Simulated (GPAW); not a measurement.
# The Se K edge of SnSe₂

SnSe₂, trigonal, space group P3̄m1 (No. 164); a = 3.811 Å and c = 6.136 Å. Nearest to the absorbing atom are three Sn at 2.68 Å. GPAW gave the spectrum, with LDA and dipole transitions into the empty bands. One of the 9 atoms of the repeated cell carries a full core hole. The lines are broadened by a Gaussian of 2.33 eV full width that widens to 3.5 eV at 25 eV.

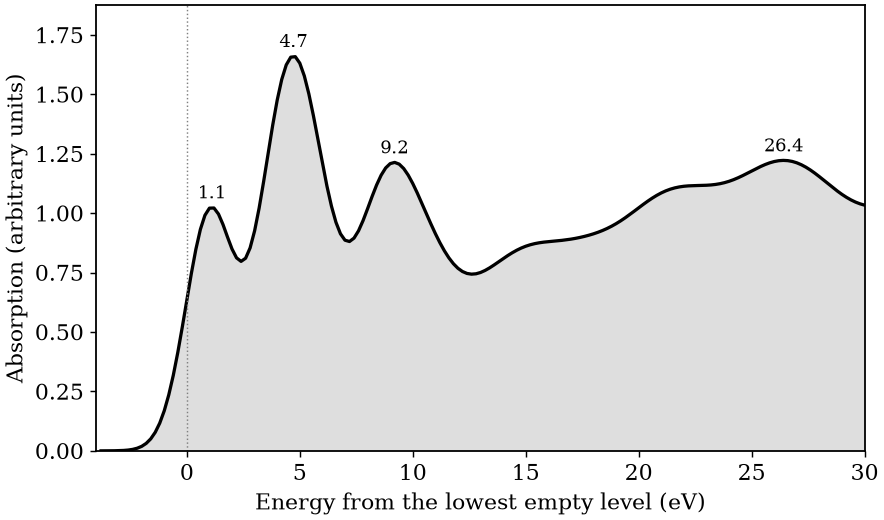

The curve peaks 4.7 eV above the lowest empty level, with others at 1.1 eV, 9.2 eV and 26.4 eV (62 %, 73 % and 74 % of its height). It climbs through half its greatest height at 0.4 eV. The cell is small for a core hole: its images are 6.6 Å away.

Unless a measurement is named, the values are calculated.

Wall times of the underlying runs (GPAW, LDA, SnSe2, cutoff 430 eV), all on 4 MPI ranks of Intel Xeon Platinum 8559C (Emerald Rapids), shared host:

| run | atoms | k-mesh | spectrum's k-mesh | empty bands | core hole | wall time |
| --- | --- | --- | --- | --- | --- | --- |
| SCF | 3 | 8×8×4 | – | – | – | 9.2 s |
| core-level spectrum | 9 | 4×4×4 | 4×4×4 | 140 | FCH | 1.8 min |
